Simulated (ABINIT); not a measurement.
# Bands of CsH along high-symmetry lines

CsH, cubic, space group Pm3̄m (No. 221), with a = 3.818 Å. The bands below were computed with LDA in ABINIT (a plane-wave cutoff of 844 eV). Dots are the computed points. Zero is the top of the valence band.

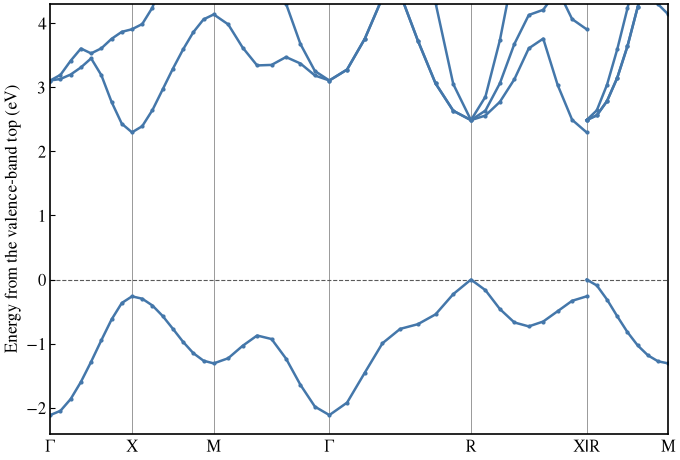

Along this path the valence-band top lies at R and the conduction-band bottom at X. The gap between them is 2.30 eV and indirect; the smallest vertical gap is 2.49 eV, at R. The uppermost valence band stands alone and spans 2.1 eV. Gaps from LDA tend to fall short of measured ones, often by a third or more. Spin–orbit coupling isn't included. The run says nothing on whether this crystal structure is the stable one.

Wall times in the study that this comes from, which may hold more runs than are used here (ABINIT, LDA, CsH, 2 atoms, cutoff 31 Ha), all on 1 thread of Intel Xeon Platinum 8375C at 2.90GHz (Ice Lake), shared host:

| run | k-mesh | wall time |
| --- | --- | --- |
| SCF | 6×6×6 | 16 s |
| bands | – | 36 s |

Each time is that of one step. Some steps read the files of earlier runs, which need not all be listed here.
